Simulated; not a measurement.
**As (Pm-3m): surface slab, by script**

Wanted for As (Pm-3m): a surface slab.

Computed with the Python package of the program. Level of theory: DFT r2SCAN, plane waves, PAW.

### 1 The system

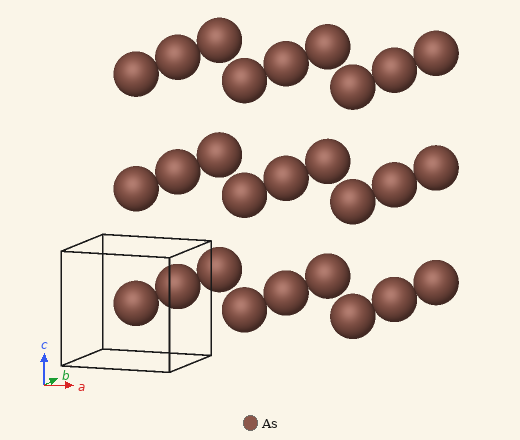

The starting structure, viewed slightly off an axis; arsenic brown. 3×3×3 cells are drawn. Atoms on cell faces are repeated.

The script holds or builds the structure itself.

### 2 Script

File as_slab.py:

```python
'''A surface of As: energy and work function.'''

import logging
import sys

import dft as az
from ase import Atoms
from ase.build import surface
import numpy as np

logging.basicConfig(stream=sys.stdout, format='[%(levelname)s] %(message)s')
logger = logging.getLogger('as')
logger.setLevel(logging.INFO)

atoms = Atoms(
    ['As'],
    scaled_positions=[
        (0.5, 0.5, 0.5),
    ],
    cell=[
        (2.70368, 0.0, 0.0),
        (0.0, 2.70368, 0.0),
        (0.0, 0.0, 2.70368),
    ],
    pbc=True,
)
# the plane is named in the basis of this cell
slab = surface(atoms, (1, 1, 1), 5, vacuum=7.0)
slab.pbc = True

print(slab.get_chemical_formula(), 'area {:.3f} A^2, cell height {:.2f} A'.format(np.linalg.norm(np.cross(slab.cell[0], slab.cell[1])), slab.cell[2, 2]))


def common(structure):
    return (
        az.Crystal.from_ase(structure).calculation()
        .functional('r2SCAN')
        .basis(41 * az.Ry, xc_grid=1)
        .occupations('fermi_dirac', width=0.02)
        .mixing('broyden')
    )


base = common(slab)
base = base.kpoints(5, 5, 1)
base = base.electric_field(axis=3, dipole_correction=True).potential()
base = base.forces()
out = base.run()
summary = out.report

logger.info(f'slab free energy {summary["free_energy_ev"]:.4f} eV, Fermi level {summary["fermi_energy_ev"]:.3f} eV')
face = summary['work_function']
print('work function (eV), upper and lower face:', *(round(face[k], 3) for k in ('phi_plus_ev', 'phi_minus_ev') if face.get(k) is not None))
logger.info(f'dipole {face["dipole_moment_e_ang"]:+.4f} e A')

# two faces, so half the excess energy for each
bulk = common(atoms).kpoints(8, 8, 8).run().report
excess = summary['free_energy_ev'] - bulk['free_energy_ev'] * len(slab) / len(atoms)
area = np.linalg.norm(np.cross(slab.cell[0], slab.cell[1]))
logger.info(f'mean surface energy {excess / (2 * area) * 16.02177:.3f} J/m^2 ({1000 * excess / (2 * area):.1f} meV/A^2)')

logger.info('z (A) and force along z (eV/A)')
for site, force in sorted(zip(out.lattice.sites, summary['forces_ev_ang']), key=lambda pair: pair[0].position_ang[2]):
    logger.info(f'{site.symbol:3s} {site.position_ang[2]:8.3f} {force[2]:9.4f}')
```

### 3 The input behind the calls

The engine receives this input (first run):

```yaml
crystal:
  lattice:
    - [3.8235809243168895, 0.0, 0.0]
    - [1.9117904621584447, 3.3113182138840114, 0.0]
    - [0.0, 0.0, 20.24388150321043]
  atoms:
    - { symbol: As, position: [0.33333333333333337, 0.3333333333333334, 0.34578349013206217] }
    - { symbol: As, position: [-6.59364757982865e-34, 6.417855472698767e-17, 0.42289174506603106] }
    - { symbol: As, position: [0.6666666666666667, 0.6666666666666665, 0.5] }
    - { symbol: As, position: [0.333333333333333, 0.3333333333333334, 0.5771082549339689] }
    - { symbol: As, position: [4.440892098500626e-16, 0.0, 0.6542165098679379] }
basis:
  ecutwfc: 557.833418042754
  xc_grid: 1
kpoints:
  mp_grid:
    grid: [5, 5, 1]
hamiltonian:
  xc: r2scan
efield:
  axis: 3
  dipole_correction: true
scf:
  mixing:
    algorithm: broyden
  occupations:
    method: fermi_dirac
    width: 0.02
output:
  write_potential: true
  forces: true
```

### 4 The run

The run is started by

```sh
$ python as_slab.py
```

What it wrote:

```text
As5 area 12.661 A^2, cell height 20.24 A
RunWarning: The output density's exchange-correlation potential varies sharply where the density is thin. Do not read a vacuum level from v_tot or v_xc, or from such a field of the output density. On a cell that repeats whose density bears no net charge and no dipole along the vacuum's axis use v_es (v_loc + v_h of [...]
[INFO] slab free energy -24320.4805 eV, Fermi level 1.198 eV
work function (eV), upper and lower face: 5.247 5.247
[INFO] dipole -0.0000 e A
[INFO] mean surface energy 0.919 J/m^2 (57.3 meV/A^2)
[INFO] z (A) and force along z (eV/A)
[INFO] As     7.000    0.7368
[INFO] As     8.561   -1.2188
[INFO] As    10.122    0.0000
[INFO] As    11.683    1.2188
[INFO] As    13.244   -0.7368
```

(Warnings from the package without file and line, shortened.)

It took 22 s on 1 thread of Arm Neoverse V1, shared host; peak memory 0.62 GiB.

### 5 What changed from run to run

The engine's inputs for the other runs:

Run 2, against run 1:

```diff
@@ -3,3 +3,3 @@
-    - [3.8235809243168895, 0.0, 0.0]
-    - [1.9117904621584447, 3.3113182138840114, 0.0]
-    - [0.0, 0.0, 20.24388150321043]
+    - [2.70368, 0.0, 0.0]
+    - [0.0, 2.70368, 0.0]
+    - [0.0, 0.0, 2.70368]
@@ -7,5 +7 @@
-    - { symbol: As, position: [0.33333333333333337, 0.3333333333333334, 0.34578349013206217] }
-    - { symbol: As, position: [-6.59364757982865e-34, 6.417855472698767e-17, 0.42289174506603106] }
-    - { symbol: As, position: [0.6666666666666667, 0.6666666666666665, 0.5] }
-    - { symbol: As, position: [0.333333333333333, 0.3333333333333334, 0.5771082549339689] }
-    - { symbol: As, position: [4.440892098500626e-16, 0.0, 0.6542165098679379] }
+    - { symbol: As, position: [0.5, 0.5, 0.5] }
@@ -17 +13 @@
-    grid: [5, 5, 1]
+    grid: [8, 8, 8]
@@ -20,3 +15,0 @@
-efield:
-  axis: 3
-  dipole_correction: true
@@ -29,3 +21,0 @@
-output:
-  write_potential: true
-  forces: true
```

### 6 What each run gave

One row for each of the 2 runs:

```
run        system  space group     k mesh  efield.axis  efield.dipole_correction  energy from run 2 (meV/atom)  SCF cycles  CPU time (s)
  1  As (5 atoms)        P-3m1  [5, 5, 1]            3                       yes                        290.34          12            20
  2   As (1 atom)        Pm-3m  [8, 8, 8]      not set                   not set                          0.00           5          0.97
```

Energies are free energies F = E - TS of the smeared occupations. 

### 7 Potential across the slab (run 1)

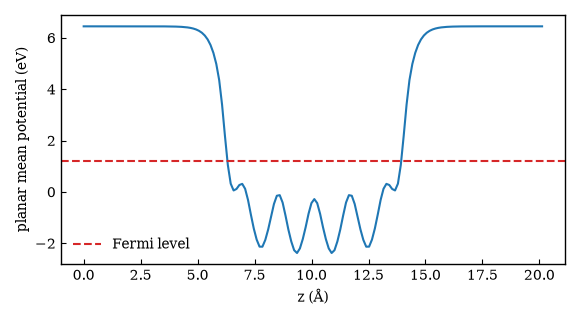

Electrostatic potential, averaged over planes, with the Fermi level.

Vacuum levels 6.445 and 6.445 eV, Fermi level 1.198 eV.

### 8 What came out

| quantity | value |
| --- | --- |
| mean surface energy | 0.919 J/m² |
| runs compared | 2 |
| vacuum level less Fermi level, upper / lower face (run 1) | 5.25 / 5.25 eV |

In words: Miller indices refer to the cell that the script starts from. The surface energy is the mean of both faces of a thin slab, not converged with thickness, and the slab isn't relaxed, which would lower it. Both runs converged, in 5 to 12 cycles. Both faces give the same value. The settings weren't tested for convergence. For a metal this k-point mesh is coarse: forces and stresses can move by several per cent on a finer one, and energies by some meV an atom. An absolute Fermi energy rests on an arbitrary zero of the periodic potential and has no direct meaning. This isn't the structure that As takes at ambient conditions. The slab is thin and cut from the structure as given; a cut can leave two unlike or polar faces, and the surface energy is then their mean. The structure needn't be the phase that is stable at ambient conditions.
